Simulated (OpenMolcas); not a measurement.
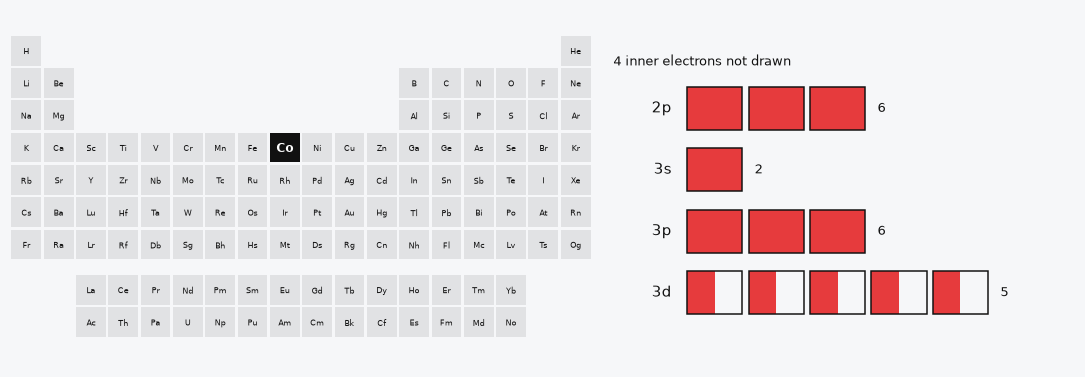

Left, the place of cobalt in the periodic table; right, the outer shells of the leading configuration of the lowest level: a box for each of the 2l + 1 orbitals, shaded by the share of the shell that is filled, with the electron count at the right.

**Multiconfigurational calculation for Co⁴⁺ (part 1 of 2)**

System: Co⁴⁺, among 6 point charges of −2.2 e at 2.12 Å, octahedron (Oh), whose field is part of the energies.
Method: state-averaged CASSCF, active space 5 electrons in the shell 3d, basis ANO-RCC-VDZP, DKH2 scalar Hamiltonian, spin-orbit coupling by RASSI with atomic mean-field integrals (OpenMolcas).

## Results in brief

- outcome: converged
- energy of the lowest spin-free term: −1401.21565 hartree
- energy of the lowest spin-orbit level: −1401.21588 hartree
- largest spread among components of a term: 0.0 cm⁻¹
- hardware: 1 thread of Intel Xeon (Granite Rapids), 12 GiB of memory available, shared host
- wall time: 18 s
- peak memory: 0.35 GiB

## Notes

Without dynamic correlation the splittings between terms come out too large, often by 20 to 50 %. Limits: point charges lack covalency, field too small at true ligand charges; small active space favours high spin, ground spin may be wrong.

## The input
```
&GATEWAY
Coord
1

Co 0.0 0.0 0.0
Basis=ANO-RCC-VDZP
Group=XYZ
NoMove
AngMom=0.0 0.0 0.0
AMFI
XField
3 Angstrom 0
2.120000 0.000000 0.000000 -2.200000
0.000000 2.120000 0.000000 -2.200000
0.000000 0.000000 2.120000 -2.200000
&SEWARD
&RASSCF
FileOrb=start.orb
Symmetry=1
Spin=6
nActEl=5 0 0
Inactive=3 6
Ras2=5 0
CIRoot=1 1 1
SDav=1
CIMx=300
Iter=120 100
PrWF=0.3
OrbListing=Nothing
MaxOrb=0
>>> COPY $Project.JobIph JOB001
&RASSCF
FileOrb=start.orb
Symmetry=1
Spin=4
nActEl=5 0 0
Inactive=3 6
Ras2=5 0
CIRoot=24 24 1
SDav=24
CIMx=300
Iter=120 100
PrWF=0.3
OrbListing=Nothing
MaxOrb=0
>>> COPY $Project.JobIph JOB002
&RASSCF
FileOrb=start.orb
Symmetry=1
Spin=2
nActEl=5 0 0
Inactive=3 6
Ras2=5 0
CIRoot=75 75 1
SDav=75
CIMx=300
Iter=120 100
PrWF=0.3
OrbListing=Nothing
MaxOrb=0
>>> COPY $Project.JobIph JOB003
&RASSI
NrOfJobIphs=3 1 24 75
1
1 2 3 4 5 6 7 8 9 10 11 12 13 14 15 16 17 18 19 20 21 22 23 24
1 2 3 4 5 6 7 8 9 10 11 12 13 14 15 16 17 18 19 20 21 22 23 24 25 26 27
28 29 30 31 32 33 34 35 36 37 38 39 40 41 42 43 44 45 46 47 48 49 50 51
52 53 54 55 56 57 58 59 60 61 62 63 64 65 66 67 68 69 70 71 72 73 74 75
IphNames
JOB001
JOB002
JOB003
EJob
SpinOrbit
DIPRint=1.0
SOCoupling=1000.0
Subsets=2
Property=9
'ANGMOM' 1 'ANGMOM' 2 'ANGMOM' 3 'MLTPL  1' 1 'MLTPL  1' 2 'MLTPL  1' 3
'AMFI' 1 'AMFI' 2 'AMFI' 3
SOProperty=3
'ANGMOM' 1 'ANGMOM' 2 'ANGMOM' 3
```

The file start.orb holds starting orbitals from an earlier step. A driver script formed the levels outside the program, from RASSI's spin-orbit matrix and the active-space energies, averaged over the components of each term or state.

Launched with:
```bash
OMP_NUM_THREADS=1 MOLCAS_MEM=1689 MOLCAS_PROJECT=a pymolcas a.inp > a.log  # once for each step of the input, in one work folder
```

## The program's output (extracts)
```
--- SEWARD ---
Basis set label: CO.ANO-RCC...5S4P2D1F.

      Electronic valence basis set:
      ------------------
      Associated Effective Charge  27.000000 au
      Associated Actual Charge     27.000000 au
      Nuclear Model: Point charge

      Shell  nPrim  nBasis  Cartesian Spherical Contaminant
         s      21       5        X
         p      15       4        X
         d      10       2                 X
         f       6       1                 X
                  Relativistic Douglas-Kroll-Hess integrals:
                    - DKH order of Hamiltonian: 2
                    - DKH order of Properties : 0
                  Atomic mean-field integrals
--- RASSCF ---
Wave function specifications:
      -----------------------------

      Number of closed shell electrons          18
      Number of electrons in active shells       5
      Max number of holes in RAS1 space          0
      Max nr of electrons in RAS3 space          0
      Number of inactive orbitals                9
      Number of active orbitals                  5
      Number of secondary orbitals              20
      Spin quantum number                      2.5
      State symmetry                             1
Orbital specifications:
      -----------------------

      Symmetry species                           1   2
                                                ag  au
      Frozen orbitals                            0   0
      Inactive orbitals                          3   6
      Active orbitals                            5   0
      RAS1 orbitals                              0   0
      RAS2 orbitals                              5   0
      RAS3 orbitals                              0   0
      Secondary orbitals                         7  13
      Deleted orbitals                           0   0
      Number of basis functions                 15  19
      Number of CSFs                             1
      Number of root(s) required                 1
      Iter CI   SX   CI       RASSCF       Energy    max ROT     max BLB   max BLB  Level Ln srch  Step   QN
          iter iter root      energy       change     param      element    value   shift minimum  type update
 Nr of preliminary CI iterations:   1
      Total energies have been shifted. Add                -1000.00 au
        1   1    5    1  -400.44752229    0.00E+00  -2.24E-01*   6  12 2 -7.19E-01*  0.00   0.00    SX    NO
        2   1    5    1  -401.18595949   -7.38E-01* -2.70E-02    6  12 2  3.22E-01*  0.17   0.00    SX    NO
        3   1    4    1  -401.21243186   -2.65E-02* -2.09E-02    6  12 2 -4.17E-02*  0.06   0.00    SX    NO
        4   1    4    1  -401.21495758   -2.53E-03* -8.44E-03    6  12 2  3.30E-02*  0.11   0.00    SX    NO
        5   1    4    1  -401.21550098   -5.43E-04* -2.76E-03    6  12 2 -1.37E-02*  0.09   0.69    QN   YES
        6   1    3    1  -401.21564515   -1.44E-04*  3.27E-05    3  12 2  9.57E-05   0.09   1.01    QN   YES
        7   1    3    1  -401.21564517   -1.43E-08*  2.34E-06    6  12 2  1.38E-05   0.09   1.08    QN   YES
        8   1    2    1  -401.21564517   -1.40E-10  -7.02E-08    4  10 2  8.94E-07   0.09   1.04    QN   YES
      Convergence after  8 iterations
        9   1    2    1  -401.21564517    4.55E-13  -7.02E-08    3  12 2 -1.99E-08   0.09   1.04    QN   YES
      Natural orbitals and occupation numbers for root  1
      sym 1:   1.000000   1.000000   1.000000   1.000000   1.000000
::    RASSCF root number  1 Total energy:  -1401.21564517
--- RASSCF ---
Wave function specifications:
      -----------------------------

      Number of closed shell electrons          18
      Number of electrons in active shells       5
      Max number of holes in RAS1 space          0
      Max nr of electrons in RAS3 space          0
      Number of inactive orbitals                9
      Number of active orbitals                  5
      Number of secondary orbitals              20
      Spin quantum number                      1.5
      State symmetry                             1
Orbital specifications:
      -----------------------

      Symmetry species                           1   2
                                                ag  au
      Frozen orbitals                            0   0
      Inactive orbitals                          3   6
      Active orbitals                            5   0
      RAS1 orbitals                              0   0
      RAS2 orbitals                              5   0
      RAS3 orbitals                              0   0
      Secondary orbitals                         7  13
      Deleted orbitals                           0   0
      Number of basis functions                 15  19
      Number of CSFs                            24
      Number of root(s) required                24
      Iter CI   SX   CI       RASSCF       Energy    max ROT     max BLB   max BLB  Level Ln srch  Step   QN
          iter iter root      energy       change     param      element    value   shift minimum  type update
 Nr of preliminary CI iterations:   1
      Total energies have been shifted. Add                -1000.00 au
        1   1    3    0  -400.97029495    0.00E+00   1.34E-02    4  11 1 -2.52E-02*  0.09   0.00    SX    NO
        2   1    4    0  -400.97146490   -1.17E-03* -3.88E-03    4  10 2 -1.95E-02*  0.07   0.00    SX    NO
        3   1    4    0  -400.97160533   -1.40E-04*  2.18E-03    4  10 2  6.77E-03*  0.08   0.00    SX    NO
        4   1    4    0  -400.97163561   -3.03E-05* -9.89E-04    4  10 2 -3.53E-03*  0.07   0.00    SX    NO
        5   1    4    0  -400.97164234   -6.73E-06* -3.22E-04    4  10 2  1.64E-03*  0.07   0.68    QN   YES
        6   1    2    0  -400.97164431   -1.97E-06* -1.29E-06    4  11 1 -3.05E-06   0.07   1.00    QN   YES
        7   1    2    0  -400.97164431   -2.02E-11   8.92E-08    4  10 2 -5.05E-07   0.07   1.08    QN   YES
      Convergence after  7 iterations
        8   1    2    0  -400.97164431   -1.82E-12   8.92E-08    4  10 2 -3.17E-08   0.07   1.08    QN   YES
      Natural orbitals and occupation numbers for root  1
      sym 1:   0.617152   0.956577   1.379126   1.036096   1.011049
      Natural orbitals and occupation numbers for root  2
      sym 1:   1.010957   1.036265   0.617233   1.379066   0.956480
      Natural orbitals and occupation numbers for root  3
      sym 1:   1.414500   1.000697   0.996730   1.002636   0.585438
::    RASSCF root number  1 Total energy:  -1401.02461564
::    RASSCF root number  2 Total energy:  -1401.02461564
::    RASSCF root number  3 Total energy:  -1401.02461564
::    RASSCF root number  4 Total energy:  -1401.02339445
::    RASSCF root number  5 Total energy:  -1401.02339445
::    RASSCF root number  6 Total energy:  -1401.02339445
::    RASSCF root number  7 Total energy:  -1401.02294660
::    RASSCF root number  8 Total energy:  -1401.02294660
::    RASSCF root number  9 Total energy:  -1401.02274444
::    RASSCF root number 10 Total energy:  -1400.99137258
::    RASSCF root number 11 Total energy:  -1400.99137258
::    RASSCF root number 12 Total energy:  -1400.99137258
::    RASSCF root number 13 Total energy:  -1400.97697535
::    RASSCF root number 14 Total energy:  -1400.97697535
::    RASSCF root number 15 Total energy:  -1400.97697535
::    RASSCF root number 16 Total energy:  -1400.97604310
::    RASSCF root number 17 Total energy:  -1400.97604310
::    RASSCF root number 18 Total energy:  -1400.89385226
::    RASSCF root number 19 Total energy:  -1400.89385226
::    RASSCF root number 20 Total energy:  -1400.89385226
::    RASSCF root number 21 Total energy:  -1400.89219229
::    RASSCF root number 22 Total energy:  -1400.89219229
::    RASSCF root number 23 Total energy:  -1400.89219229
::    RASSCF root number 24 Total energy:  -1400.89153196
--- RASSCF ---
Wave function specifications:
      -----------------------------

      Number of closed shell electrons          18
      Number of electrons in active shells       5
      Max number of holes in RAS1 space          0
      Max nr of electrons in RAS3 space          0
      Number of inactive orbitals                9
      Number of active orbitals                  5
      Number of secondary orbitals              20
      Spin quantum number                      0.5
      State symmetry                             1
Orbital specifications:
      -----------------------

      Symmetry species                           1   2
                                                ag  au
      Frozen orbitals                            0   0
      Inactive orbitals                          3   6
      Active orbitals                            5   0
      RAS1 orbitals                              0   0
      RAS2 orbitals                              5   0
      RAS3 orbitals                              0   0
      Secondary orbitals                         7  13
      Deleted orbitals                           0   0
      Number of basis functions                 15  19
      Number of CSFs                            75
      Number of root(s) required                75
      Iter CI   SX   CI       RASSCF       Energy    max ROT     max BLB   max BLB  Level Ln srch  Step   QN
          iter iter root      energy       change     param      element    value   shift minimum  type update
 Nr of preliminary CI iterations:   1
      Total energies have been shifted. Add                -1000.00 au
        1   1    3    0  -400.82605959    0.00E+00   8.01E-03    7  14 1 -1.50E-02*  0.07   0.00    SX    NO
        2   1    4    0  -400.82648579   -4.26E-04* -2.39E-03    4  10 2 -1.20E-02*  0.06   0.00    SX    NO
        3   1    4    0  -400.82653920   -5.34E-05* -1.35E-03    4  10 2  4.28E-03*  0.06   0.00    SX    NO
        4   1    4    0  -400.82655103   -1.18E-05* -6.24E-04    4  10 2 -2.26E-03*  0.06   0.00    SX    NO
        5   1    4    0  -400.82655375   -2.72E-06*  2.05E-04    4  10 2  1.06E-03*  0.06   0.67    QN   YES
        6   1    2    0  -400.82655458   -8.28E-07* -6.24E-07    7  14 1 -1.43E-06   0.06   1.00    QN   YES
        7   1    2    0  -400.82655458   -6.59E-12  -5.22E-08    4  10 2 -2.92E-07   0.06   1.06    QN   YES
      Convergence after  7 iterations
        8   1    2    0  -400.82655458   -2.27E-13  -5.22E-08    4  10 2 -1.06E-08   0.06   1.06    QN   YES
      Natural orbitals and occupation numbers for root  1
      sym 1:   0.739096   0.761016   1.021369   1.234005   1.244513
      Natural orbitals and occupation numbers for root  2
      sym 1:   1.248523   1.015179   0.740736   1.239170   0.756392
      Natural orbitals and occupation numbers for root  3
      sym 1:   0.758866   1.238740   1.245719   1.017221   0.739454
::    RASSCF root number  1 Total energy:  -1400.94299850
::    RASSCF root number  2 Total energy:  -1400.94299850
::    RASSCF root number  3 Total energy:  -1400.94299850
::    RASSCF root number  4 Total energy:  -1400.94254182
::    RASSCF root number  5 Total energy:  -1400.94200240
::    RASSCF root number  6 Total energy:  -1400.94200240
::    RASSCF root number  7 Total energy:  -1400.94200240
::    RASSCF root number  8 Total energy:  -1400.94196679
::    RASSCF root number  9 Total energy:  -1400.94196679
::    RASSCF root number 10 Total energy:  -1400.94196679
::    RASSCF root number 11 Total energy:  -1400.94169807
::    RASSCF root number 12 Total energy:  -1400.94169807
::    RASSCF root number 13 Total energy:  -1400.94096094
::    RASSCF root number 14 Total energy:  -1400.90913788
::    RASSCF root number 15 Total energy:  -1400.90913788
::    RASSCF root number 16 Total energy:  -1400.90913788
::    RASSCF root number 17 Total energy:  -1400.90502582
::    RASSCF root number 18 Total energy:  -1400.90502582
::    RASSCF root number 19 Total energy:  -1400.89840299
::    RASSCF root number 20 Total energy:  -1400.89840299
::    RASSCF root number 21 Total energy:  -1400.89840299
::    RASSCF root number 22 Total energy:  -1400.89760270
::    RASSCF root number 23 Total energy:  -1400.89469585
::    RASSCF root number 24 Total energy:  -1400.89469585
::    RASSCF root number 25 Total energy:  -1400.89469585
::    RASSCF root number 26 Total energy:  -1400.87926821
::    RASSCF root number 27 Total energy:  -1400.87926821
::    RASSCF root number 28 Total energy:  -1400.87926821
::    RASSCF root number 29 Total energy:  -1400.87849127
::    RASSCF root number 30 Total energy:  -1400.87849127
```

(Continued in part 2.)
